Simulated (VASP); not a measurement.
# Band structure of CuBiSeO, by element

CuBiSeO (space group P4/nmm, No. 129); a = 3.950 Å and c = 9.068 Å. Computed with TB-mBJ and spin–orbit coupling in VASP (5 × 5 × 2 k-points). The size of the dots shows how much of each state lies on each element, as shares of the weight projected on atoms.

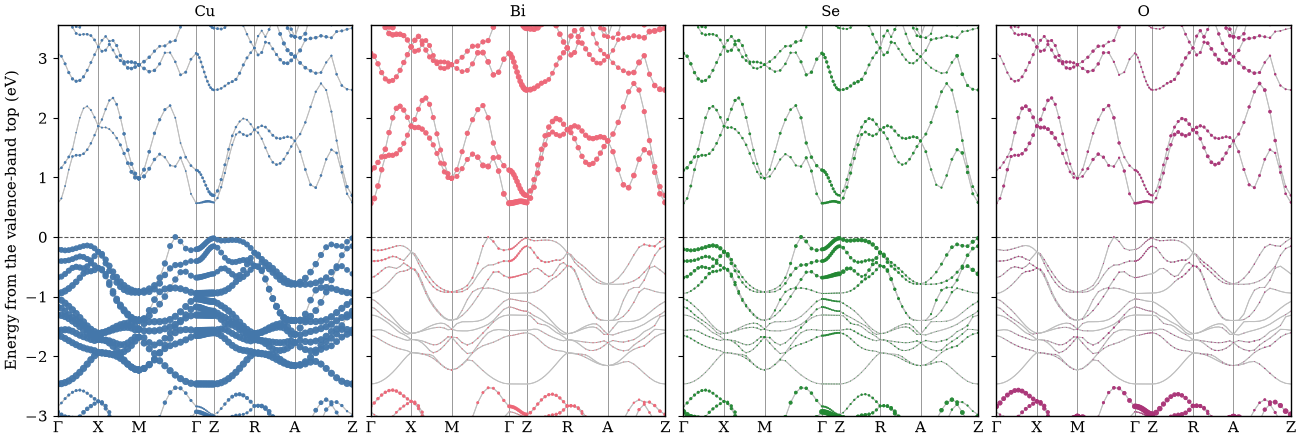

At the valence-band top, between Γ and M (about 36 % of the way from Γ), 61 % of the weight lies on Cu, 29 % on Se, 6 % on Bi and 4 % on O. At the conduction-band bottom, at Γ, 69 % of the weight lies on Bi, 13 % on O, 12 % on Se and 6 % on Cu. Along this path the valence-band top lies between Γ and M (about 36 % of the way from Γ) and the conduction-band bottom at Γ. The gap between them is 0.57 eV and indirect; the smallest vertical gap is 0.60 eV, at Z. Another minimum, at Z, lies only 13 meV higher.

The run (VASP, SCF and bands, TB-mBJ, spin-orbit, CuBiSeO, 8 atoms, k-mesh 5×5×2, cutoff 520 eV) took 18 min on 8 MPI ranks of Intel Xeon 6975P-C (Granite Rapids), shared host.
